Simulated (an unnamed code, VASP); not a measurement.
**NbB2: VASP beside the unnamed code**

Wanted: the spread between two codes on one cell, functional and k mesh.

Method: plane waves, with VASP 6.6.1 beside it; relaxation of cell and atoms at r2SCAN, in the unnamed code.

**1. Starting point**

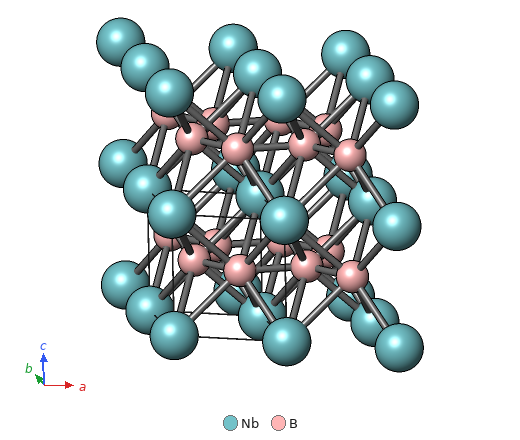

The cell as given, slightly off an axis (niobium teal, boron pink). 2×2×2 cells are drawn. Some periodic images of atoms are drawn too.

Coordinates:

```cif
data_structure
_symmetry_space_group_name_H-M 'P 1'
_symmetry_Int_Tables_number 1
_cell_length_a 3.1100
_cell_length_b 3.1100
_cell_length_c 3.2700
_cell_angle_alpha 90.000
_cell_angle_beta 90.000
_cell_angle_gamma 120.000
_cell_volume 27.39
loop_
_atom_site_label
_atom_site_type_symbol
_atom_site_fract_x
_atom_site_fract_y
_atom_site_fract_z
_atom_site_occupancy
Nb1 Nb 0.00000 0.00000 0.00000 1
B2 B 0.33333 0.66667 0.50000 1
B3 B 0.66667 0.33333 0.50000 1
```

**2. VASP: relaxation of cell and atoms, r2SCAN**

The relaxed volume is the usual yardstick between codes: its relative difference is about their pressure difference at one cell divided by the bulk modulus.

Lines of VASP's logs that name or quote its potential files are left out.

Contents of INCAR:

```
SYSTEM = NbB2
PREC = Accurate
ENCUT = 520
EDIFF = 1E-06
NELM = 100
ISMEAR = -1
SIGMA = 0.05
LREAL = .FALSE.
ALGO = Normal
METAGGA = R2SCAN
LASPH = .TRUE.
NBANDS = 15
LORBIT = 11
LWAVE = .FALSE.
LCHARG = .FALSE.
KPAR = 4
IBRION = 2
NSW = 60
ISIF = 3
EDIFFG = -0.01
```

Contents of POSCAR:

```
NbB2
1.0
    3.1100000000      0.0000000000      0.0000000000
   -1.5550000000      2.6933390058      0.0000000000
    0.0000000000      0.0000000000      3.2700000000
Nb B
1 2
Direct
    0.0000000000      0.0000000000      0.0000000000
    0.3333333333      0.6666666667      0.5000000000
    0.6666666667      0.3333333333      0.5000000000
```

Contents of KPOINTS:

```
Automatic mesh
0
Gamma
7 7 6
0 0 0
```

Potentials, in the order of the species: Nb_sv and B (PBE family, release 64).

The run is started by

```bash
> mpirun -np 4 vasp_std
```

Numbers of over 12 decimals in the logs are rounded to 6 here.

The program printed:

```text
[banner, memory and clock lines left out]
running    4 mpi-ranks, on    1 nodes
 distrk:  each k-point on    1 cores,    4 groups
 distr:  one band on    1 cores,    1 groups

 POSCAR found type information on POSCAR NbB
 POSCAR found :  2 types and       3 ions
|                                                                             |
|               ----> ADVICE to this user running VASP <----                  |
|                                                                             |
|     You enforced a specific xc type in the INCAR file but a different       |
|     [... a line on the potential file left out ...]
|     I HOPE YOU KNOW WHAT YOU ARE DOING!                                     |
|                                                                             |

 LDA part: xc-table for (None), standard interpolation
 POSCAR, INCAR and KPOINTS ok, starting setup
 FFT: planning ... GRIDC
 FFT: planning ... GRID_SOFT
 FFT: planning ... GRID
 WAVECAR not read
 entering main loop
       N       E                     dE             d eps       ncg     rms          rms(c)
DAV:   1     0.122024967800E+03    0.12202E+03   -0.10165E+04   960   0.128E+03
DAV:   2    -0.441992412259E+02   -0.16622E+03   -0.16135E+03  1184   0.433E+02
DAV:   3    -0.509366521584E+02   -0.67374E+01   -0.65954E+01  1610   0.720E+01
DAV:   4    -0.510983110545E+02   -0.16166E+00   -0.16130E+00  1190   0.108E+01
DAV:   5    -0.511055752911E+02   -0.72642E-02   -0.72618E-02  1590   0.190E+00    0.139E+01
DAV:   6    -0.416909621386E+02    0.94146E+01   -0.10690E+01  1550   0.343E+01    0.260E+00
DAV:   7    -0.417514678908E+02   -0.60506E-01   -0.31084E-01  1115   0.509E+00    0.145E+00
DAV:   8    -0.417666794381E+02   -0.15212E-01   -0.36755E-02  1626   0.197E+00    0.275E-01
DAV:   9    -0.417673260354E+02   -0.64660E-03   -0.34731E-03  1448   0.570E-01    0.118E-01
DAV:  10    -0.417673400561E+02   -0.14021E-04   -0.33734E-04  1237   0.206E-01    0.320E-02
DAV:  11    -0.417673434756E+02   -0.34194E-05   -0.17380E-05  1427   0.391E-02    0.167E-02
DAV:  12    -0.417673432512E+02    0.22439E-06   -0.33351E-06  1139   0.197E-02
   1 F= -.41767343E+02 E0= -.41761511E+02  d E =-.417673E+02
[...]
2 F= -.41774395E+02 E0= -.41768740E+02  d E =-.705223E-02
[...]
3 F= -.41776540E+02 E0= -.41770865E+02  d E =-.919712E-02
[...]
4 F= -.41780221E+02 E0= -.41774757E+02  d E =-.368033E-02
 trial-energy change:   -0.003680  1 .order   -0.003528   -0.009153    0.002098
 step:   0.7709(harm=  0.7600)  dis= 0.00000  next Energy=   -41.780403 (dE=-0.386E-02)
 bond charge predicted
       N       E                     dE             d eps       ncg     rms          rms(c)
DAV:   1    -0.417809307973E+02   -0.71031E-03   -0.33386E-02  1121   0.203E+00    0.152E-01
DAV:   2    -0.417804889117E+02    0.44189E-03   -0.17728E-03  1282   0.445E-01    0.714E-02
DAV:   3    -0.417804031108E+02    0.85801E-04   -0.29536E-04  1458   0.162E-01    0.253E-02
DAV:   4    -0.417804047641E+02   -0.16534E-05   -0.27679E-05  1555   0.426E-02    0.112E-02
DAV:   5    -0.417804045423E+02    0.22187E-06   -0.34173E-06  1372   0.157E-02
   5 F= -.41780405E+02 E0= -.41774931E+02  d E =-.386417E-02
 curvature:  -0.51 expect dE=-0.878E-05 dE for cont linesearch -0.340E-08
 trial: gam=-0.01875 g(F)=  0.133E-48 g(S)=  0.172E-04 ort =-0.938E-05 (trialstep = 0.901E+00)
 search vector abs. value=  0.222E-04
 reached required accuracy - stopping structural energy minimisation
```

OUTCAR, selected parts (step 2):

```text
ion  position               nearest neighbor table
   1  0.000  0.000  0.000-   2 2.43   3 2.43   2 2.43   3 2.43   3 2.43   3 2.43   2 2.43   2 2.43
                             3 2.43   3 2.43   2 2.43   2 2.43
   2  0.333  0.667  0.500-   3 1.80   3 1.80   3 1.80   1 2.43   1 2.43   1 2.43   1 2.43   1 2.43
                             1 2.43
   3  0.667  0.333  0.500-   2 1.80   2 1.80   2 1.80   1 2.43   1 2.43   1 2.43   1 2.43   1 2.43
                             1 2.43

  LATTYP: Found a hexagonal cell.
 ALAT       =     3.1100000000
 C/A-ratio  =     1.0514469453

 Subroutine GETGRP returns: Found 24 space group operations
 (whereof 24 operations were pure point group operations)

The static configuration has the point symmetry D_6h.

 Found     32 irreducible k-points:

   k-points           NKPTS =     32   k-points in BZ     NKDIM =     32   number of bands    NBANDS=     15

   dimension x,y,z NGX =    24 NGY =   24 NGZ =   24
   dimension x,y,z NGXF=    48 NGYF=   48 NGZF=   48

   ENCUT  =  520.0 eV  38.22 Ry    6.18 a.u.   5.78  5.78  6.08*2*pi/ulx,y,z

   NELECT =      19.0000    total number of electrons

 k-points in reciprocal lattice and weights: Automatic mesh
   0.00000000  0.00000000  0.00000000       0.003
   0.14285714 -0.00000000  0.00000000       0.020
   0.28571429 -0.00000000  0.00000000       0.020
   0.42857143 -0.00000000  0.00000000       0.020
   0.14285714  0.14285714  0.00000000       0.020
   0.28571429  0.14285714  0.00000000       0.041
   0.42857143  0.14285714  0.00000000       0.020
   0.28571429  0.28571429  0.00000000       0.020
   0.00000000  0.00000000  0.16666667       0.007
[...]
0.42857143  0.14285714  0.50000000       0.020
   0.28571429  0.28571429  0.50000000       0.020

 average (electrostatic) potential at core
       1 -82.1637       2 -22.1140       3 -22.1140

 E-fermi :  12.8003

 k-point     1 :       0.0000    0.0000    0.0000
  band No.  band energies     occupation
    ...
      5      -2.6368      2.00000
      6       8.1524      2.00000
      7       8.1524      2.00000
      8       8.1756      2.00000
      9       9.1137      2.00000
     10      13.9480      0.00000
     11      13.9480      0.00000
     12      15.8624      0.00000
     13      15.8624      0.00000
     14      17.1228      0.00000
    ...

 k-point     2 :       0.1429   -0.0000    0.0000
  band No.  band energies     occupation
    ...
      5      -2.1997      2.00000
      6       7.0867      2.00000
      7       8.2407      2.00000
      8       8.4792      2.00000
      9       8.5312      2.00000
     10      13.7376      0.00000
     11      14.2002      0.00000
     12      14.7279      0.00000
     13      14.7994      0.00000
     14      18.2946      0.00000
    ...

 k-point     3 :       0.2857   -0.0000    0.0000
  band No.  band energies     occupation
    ...
      5      -1.0021      2.00000
      6       5.0174      2.00000
      7       7.6438      2.00000
      8       8.2701      2.00000
      9       8.6120      2.00000
     10      13.3069      0.00008
     11      13.6652      0.00000
     12      14.5354      0.00000
     13      15.2351      0.00000
     14      18.8431      0.00000
    ...

  Total       -0.0144750     -0.0144750     -0.0255039      0.0000000      0.0000000      0.0000000
  in kB       -0.8365790     -0.8365790     -1.4739924      0.0000000      0.0000000      0.0000000
  external PRESSURE =      -1.0490501 kB  Pullay stress =       0.0000000 kB

  energy-cutoff  :      520.00
  volume of cell :       27.72
      direct lattice vectors                 reciprocal lattice vectors
     3.095980170  0.000000000  0.000000000     0.322999485  0.186483840 -0.000000000
    -1.547990085  2.681197477  0.000000000    -0.000000000  0.372967679 -0.000000000
     0.000000000  0.000000000  3.339600893     0.000000000 -0.000000000  0.299436978

 POSITION                                       TOTAL-FORCE (eV/Angst)
 -----------------------------------------------------------------------------------
      0.00000      0.00000      0.00000         0.000000     -0.000000      0.000000
     -0.00000      1.78746      1.66980        -0.000000     -0.000000     -0.000000
      1.54799      0.89373      1.66980         0.000000      0.000000      0.000000
 -----------------------------------------------------------------------------------
    total drift:                               -0.000000      0.000000      0.000000

  FREE ENERGIE OF THE ION-ELECTRON SYSTEM (eV)
  ---------------------------------------------------
  free  energy   TOTEN  =       -41.7804045423 eV

  energy  without entropy=      -41.7694583825  energy(sigma->0) =      -41.77493146

 reached required accuracy - stopping structural energy minimisation

 total charge
# of ion       s       p       d       tot
------------------------------------------
    1        2.148   6.053   2.530  10.731
    2        0.680   1.293   0.000   1.973
    3        0.680   1.293   0.000   1.973
--------------------------------------------------
tot          3.508   8.639   2.530  14.677

[... 3 further parts left out ...]
```

CONTCAR:

```
NbB2
   1.00000000000000
     3.0959801699967411    0.0000000000000000    0.0000000000000000
    -1.5479900849983705    2.6811974768600262    0.0000000000000000
     0.0000000000000000    0.0000000000000000    3.3396008930142020
  Nb              B
     1     2
Direct
     0.0000000000000000    0.0000000000000000    0.0000000000000000
     0.3333333332999970    0.6666666667000030    0.5000000000000000
     0.6666666667000030    0.3333333332999970    0.5000000000000000
```

**3. The unnamed code: relaxation of cell and atoms, r2SCAN**

The unnamed code runs on its default PAW (the set named soft_2) files.

The same cell, functional, mesh and smearing now go to the unnamed code, which takes its cutoff from its data sets.

Contents of input.yaml:

```yaml
crystal:
  lattice:
    - [3.11, 0.0, 0.0]
    - [-1.555, 2.6933390058, 0.0]
    - [0.0, 0.0, 3.27]
  atoms:
    - { symbol: Nb, position: [0.0, 0.0, 0.0] }
    - { symbol: B, position: [0.3333333333, 0.6666666667, 0.5] }
    - { symbol: B, position: [0.6666666667, 0.3333333333, 0.5] }
hamiltonian:
  xc: r2scan
  pseudopotentials: { kind: paw }
kpoints:
  mp_grid: { grid: [7, 7, 6] }
scf:
  occupations: { method: fermi_dirac, width: 0.05 }
relax:
  f_tol: 0.01
  max_steps: 60
  cell: { stress_tol: 0.05 }
output:
  forces: true
  stress: true
  write_density: true
  write_potential: true
  elf: true
  volumetric_format: npy
```

The run is started by

```bash
> dft run input.yaml --threads 4 --pin off --max-ram 9216MiB --backend cpu --events-out ev --progress --plain --runs-dir out
```

The program printed:

```text
Engine: dft, aarch64-unknown-linux-gnu
Pseudopotentials: kind: paw
Pseudopotential: Nb, paw, valence charge 13, recommended cutoff 500 eV (meta_gga), Nb.paw
Pseudopotential: B, paw, valence charge 3, recommended cutoff 500 eV (meta_gga), B.paw
Functional definition: r2SCAN
  parameter k0 = 0.174
  parameter k1 = 0.065
  parameter a1 = 4.9479
  exchange = r2scan_x(k0 = k0, k1 = k1, a1 = a1)
  correlation = r2scan_c
Crystal: 3 atoms, lattice volume = 27.390 Å³
Basis set: ecut = 500 eV, 719 PW (Γ), exchange–correlation on 96×96×96 points (64 copies of the dense FFT grid, shifted against one another)
Bands: 14, of which v1, the nominal top of the filled ones, is band 10 counted from 1 (9 counted from 0)
Symmetry: 24 space group operations
Space group: P6/mmm (ITA 191), of the structure as read, at distance tolerance 3.0e-5 Å
k-points: 32 of 294
Non-local potential: Nb, projectors of the file, l = 0: 3, l = 1: 2, l = 2: 2, l = 3: 1
Non-local potential: B, projectors of the file, l = 0: 2, l = 1: 2, l = 2: 1
PAW form: soft (Blöchl's): semilocal exchange-correlation on the pseudo side does not see the compensation charge
PAW frozen core: Nb, regenerated for the run's functional (the file was generated under x = pbe(κ = 0.804, μ = 0.219515), c = pbe(β = 0.066725))
PAW frozen core: B, regenerated for the run's functional (the file was generated under x = pbe(κ = 0.804, μ = 0.219515), c = pbe(β = 0.066725))
PAW one-centre angular grid: Nb, 590 points (default); XC on 160 Gauss nodes
PAW one-centre angular grid: B, 302 points (default); XC on 160 Gauss nodes
Initial density: superposition of atomic densities (neutral atoms: chi_scale 0, normalization atom), corrected by the library's trained network
Initial wavefunctions: pseudopotential atomic-orbital guess
Functional: x = r2scan, c = r2scan; τ floored in thin density (d = 2e-4 eV/Å³)
SCF iter   1: F=—  HF=-4878.932447 eV  |F-HF|=—  |Δ(HF+E_count)|=         —  Δρ=7.42e-3  dr2=7.24e-3  dr2_τ=2.73e-1  ethr=1.77e-3  ⟨swp⟩=6.0  Hψ=2581  notcnv=0
preconditioner: auto → none  [metal: Δε(μ)=0.073 eV  Ē_g=10.041 eV  σ=0.050 eV  W_gap=0.33  n_scr=8 (ndim 8)  ℏωp=23.5 eV  f_vac=0.000  D(μ)=1.37/eV (n_scr^D=8)  sad-step TF]
SCF iter   2: F=—  HF=-4878.971875 eV  |F-HF|=—  |Δ(HF+E_count)|=   3.94e-2  Δρ=4.95e-3  dr2=3.03e-3  dr2_τ=1.52e-4  ethr=3.81e-5  ⟨swp⟩=2.0  Hψ=1040  notcnv=0  defer=5
SCF iter   3: F=—  HF=-4878.972295 eV  |F-HF|=—  |Δ(HF+E_count)|=   4.21e-4  Δρ=2.21e-3  dr2=2.56e-3  dr2_τ=1.90e-4  ethr=1.60e-5  ⟨swp⟩=2.1  Hψ=706  notcnv=0  defer=5
SCF iter   4: F=—  HF=-4878.971638 eV  |F-HF|=—  |Δ(HF+E_count)|=   6.57e-4  Δρ=5.67e-4  dr2=5.61e-5  dr2_τ=1.36e-5  ethr=1.35e-5  ⟨swp⟩=2.2  Hψ=619  notcnv=0  defer=5
SCF iter   5: F=—  HF=-4878.971646 eV  |F-HF|=—  |Δ(HF+E_count)|=   7.67e-6  Δρ=1.25e-4  dr2=2.49e-6  dr2_τ=3.72e-7  ethr=2.95e-7  ⟨swp⟩=2.1  Hψ=659  notcnv=0  defer=5
SCF iter   6: F=-4878.971647 eV  HF=-4878.971647 eV  |F-HF|=1.21e-8  |Δ(HF+E_count)|=   1.23e-6  Δρ=2.40e-5  dr2=7.00e-8  dr2_τ=2.42e-8  ethr=5.26e-10  ⟨swp⟩=6.4  Hψ=2771  notcnv=0
SCF 1 converged in 6 iterations: F = -4878.971647 eV  dr2 = 7.00e-8
  greatest PAW one-centre occupation: 1.000 electrons in one spin orbital (limit 2), on the Nb atom at site 0 (counted from 0), in its partial waves of l = 0
relax step   1: F+E_penalty+E_count = -4878.97164707 eV  Δ(F+E_penalty+E_count) = +0.000e0 eV  max|allowed force component| = 2.159e-16 eV/Å  Δτ_max = 0.0000 Å  P = +3.274 GPa  Ω = 27.390 Å³  (6 SCF iters, dr2 threshold 1.00e-7 eV, accepted)
[...]
relax step   2: F+E_penalty+E_count = -4878.98443742 eV  Δ(F+E_penalty+E_count) = -1.279e-2 eV  max|allowed force component| = 2.529e-16 eV/Å  Δτ_max = 0.0000 Å  P = -1.691 GPa  Ω = 27.893 Å³  energy of the carried Pulay correction = -2.330e-4 eV  (6 SCF iters, dr2 threshold 3.00e-7 eV, accepted)
[...]
relax step   3: F+E_penalty+E_count = -4878.98541318 eV  Δ(F+E_penalty+E_count) = -9.758e-4 eV  max|allowed force component| = 1.542e-16 eV/Å  Δτ_max = 0.0000 Å  P = -0.110 GPa  Ω = 27.739 Å³  energy of the carried Pulay correction = -1.633e-4 eV  (5 SCF iters, dr2 threshold 3.00e-7 eV, accepted)
[...]
relax step   4: F+E_penalty+E_count = -4878.98542153 eV  Δ(F+E_penalty+E_count) = -8.344e-6 eV  max|allowed force component| = 8.142e-16 eV/Å  Δτ_max = 0.0000 Å  P = +0.001 GPa  Ω = 27.728 Å³  energy of the carried Pulay correction = -1.586e-4 eV  (3 SCF iters, dr2 threshold 3.52e-8 eV, accepted)
[...]
relax step   5: F+E_penalty+E_count = -4878.98561285 eV  Δ(F+E_penalty+E_count) = -1.913e-4 eV  max|allowed force component| = 7.957e-16 eV/Å  Δτ_max = 0.0000 Å  P = +0.008 GPa  Ω = 27.728 Å³  stress off target by 1.70e-2 GPa  SCF on the basis re-selected at this cell (its energy is not comparable with the rows above)  (5 SCF iters)
basis re-selected at this cell: Δ(F+E_penalty+E_count) = -1.913e-4 eV, ΔP = +0.007 GPa vs the last step (what re-selecting the basis moved, of the pressure what is left beyond the Pulay correction that the steps carried, after the strain that the cell walked since its last selection, with what the two solves' SCF thresholds leave and, on support functions, any second-order correction that the steps lacked; it is no measure of the basis error at this ecutwfc). The dense FFT grid was sized anew with the basis: this SCF ran on 24×24×25 points, the steps before it on 24×24×24, so part of this shift can come from that change (see relax.cell in the input reference). [rest of the remark cut]
SCF converged after 5 iterations
Free energy (F): -4878.985613 eV
Harris-Foulkes:  -4878.985613 eV  (|F-HF|=5.00e-11)
Internal energy: -4878.974599 eV  (E = F + TS)
E sigma→0 (E₀):  -4878.980106 eV
Entropy (-TS):   -0.011014 eV (-3.671 meV/atom)
Fermi energy:    18.720018 eV
--- Per-component energies (eV) ---
  E_band       = -33.137898
  E_kinetic    = 496.034085
  E_local      = -705.979596  (includes V_loc(G=0)·N_el)
  E_nonlocal   = 139.703078
  E_hartree    = 227.208848
  E_xc         = -235.034565
  E_vxc        = -322.806220  (∫ρ·V_xc dr)
  E_paw        = -3250.030792  (= ΣΔE_a)
  E_vpaw       = -113.268688  (= ΣTr[D̂ρ^β])
  E_aug_tail   = 0.000002  (compensation charges beyond the density's cutoff)
  E_vtau       = 18.761744  (kinetic-family band-sum trace: ∫τ·v_τ [+ j·A + Jᵃ·Aᵃ] dr)
  E_ewald      = -1550.646344
  E_core_change = -0.229315  (= ΣΔE_core)
  E_smearing   = -0.011014  (= −TS)
  E_closure    = -0.000000  (closes the sum)
  Σ components = -4878.985613   (vs F -4878.985613, Δ=0.00e0)
--- Forces (eV/Å), atoms counted from 1 ---
  atom   1  Nb     0.00000000     0.00000000     0.00000000
  atom   2  B     -0.00000000    -0.00000000    -0.00000000
  atom   3  B      0.00000000     0.00000000     0.00000000
  max |Σ_I F_I| component: 3.70e-17 eV/Å
--- Stress (GPa, compression-positive) ---
        0.002780       0.000000       0.000000
       -0.000000       0.002780      -0.000000
       -0.000000      -0.000000       0.017050
  P = ⅓ Tr σ = 0.0075 GPa (0.075 kbar)
--- Band table (eV; the first three rows and the last of 32) ---
  k-point 0: bands = [... 6 lower, 14.0740, 14.0957, 15.0321, 19.8729, 19.8729, 21.7747, 21.7747, 23.0426]
  k-point 1: bands = [... 6 lower, 14.3955, 14.3955, 16.4078, 18.6130, 18.6130, 20.8440, 20.8440, 23.0595]
  k-point 2: bands = [... 6 lower, 15.3340, 15.3340, 17.2677, 17.2677, 18.1460, 18.9191, 18.9191, 23.0954]
  k-point 31: bands = [... 6 lower, 11.9857, 13.8281, 13.8355, 20.7588, 22.7195, 22.7428, 23.6199, 24.8115]
--- Relaxed structure (4 steps of the walk, 4 accepted, 1 SCFs on fresh bases) ---
  F+E_penalty+E_count = -4878.98561285 eV   max|allowed force component| = 7.957e-16 eV/Å   (the final SCF, on the basis selected at the relaxed cell)
  cell:  # Å, volume = 27.7283 Å³
    - [3.095807, 0.0, 0]
    - [-1.547904, 2.681048, 0]
    - [0, 0, 3.340761]
  atoms:
    - { symbol: Nb, position: [0, 0, 0.0] }
    - { symbol: B, position: [0.333333, 0.666667, 0.500000] }
    - { symbol: B, position: [0.666667, 0.333333, 0.500000] }
```

Wall time 2.8 s (4 threads of Arm Neoverse V2, shared host); peak memory 0.38 GiB; 8.4 s of CPU time.

**4. Comparison**

Known differences besides the PAW data sets themselves: VASP keeps PBE cores, the unnamed code makes them for the functional; both relaxations stop at a tolerance, which leaves soft axes loose, and VASP keeps its plane-wave basis; the cutoff is 500 eV in the unnamed code and 520 eV in VASP; the unnamed code adds a Pulay correction to the stress that steers its cell, VASP none. Total energies have different zeros and are not compared.

The two programs side by side:

| quantity | unnamed code | VASP | difference |
| --- | --- | --- | --- |
| volume (Å³) | 27.73 | 27.72 | +0.02 % |
| edge a after relaxation, in the typed setting (Å) | 3.096 | 3.096 | -0.01 % |
| edge c after relaxation, in the typed setting (Å) | 3.341 | 3.340 | +0.04 % |

The walks stopped with 0.01 GPa left in the unnamed code and -0.10 GPa in VASP; each walk ends within a tolerance, so the volume difference is uncertain by about these residues over the bulk modulus, most in soft cells.

**5. Summary of results**

| Item | Value |
| --- | --- |
| difference in edge c after relaxation, in the typed setting (relaxation of cell and atoms, r2SCAN) | 0.036 % |

The difference in edge c after relaxation, in the typed setting is 0.036 % (relaxation of cell and atoms, r2SCAN), within the 1.2 % picked in this series as the mark of a large difference, as far as the stopping tolerances let one tell. How closely two codes agree says nothing of how well the functional describes the real material.

[Lines on the potential files, build, host, timing and source positions are cut from VASP's logs without a mark.]

[Logs are printed without paths, hosts, clocks, repeated set-up lines and the standing remarks that a program may print on its own settings, such as how far it seeks lower states.]

[Hosts, paths, dates, database ids (printed as entryN), source tags and the programs' standing remarks are cut or masked in the printed files.]
